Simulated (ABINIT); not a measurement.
# Infrared spectrum of AlN from first principles

AlN, cubic, space group Fm3̄m (No. 225), with a = 4.004 Å. Zone-centre modes computed with LDA in ABINIT (a plane-wave cutoff of 980 eV and 8 × 8 × 8 k-points), at the computed lattice constants. Each line is drawn with a width of 6 cm⁻¹, chosen for the plot; the lines are those of transverse modes, and the longitudinal ones of polar modes lie higher.

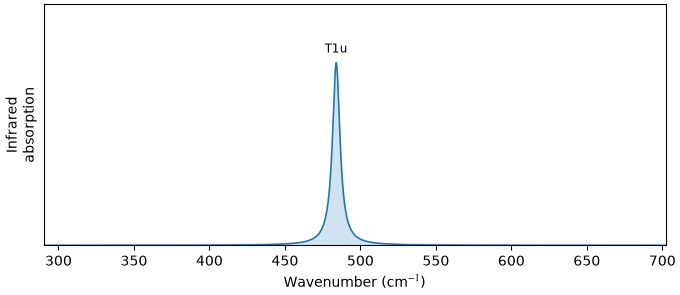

With two atoms in the primitive cell there are 3 optical modes. The two transverse ones lie at 484.0 cm⁻¹; the longitudinal one is lifted by its electric field. The vibrations raise the dielectric constant from 4.99 (electrons alone) to 17.19. By the Lyddane–Sachs–Teller relation the longitudinal partner of the single infrared mode then lies at 898 cm⁻¹.

This is not the usual form of AlN, which has the space group P6₃mc.

The run (ABINIT, zone-centre analysis, LDA, AlN, 2 atoms, k-mesh 8×8×8, cutoff 36 Ha) took 0.57 s on 1 thread of Arm Neoverse N1, shared host. The earlier runs whose files it reads are not counted.
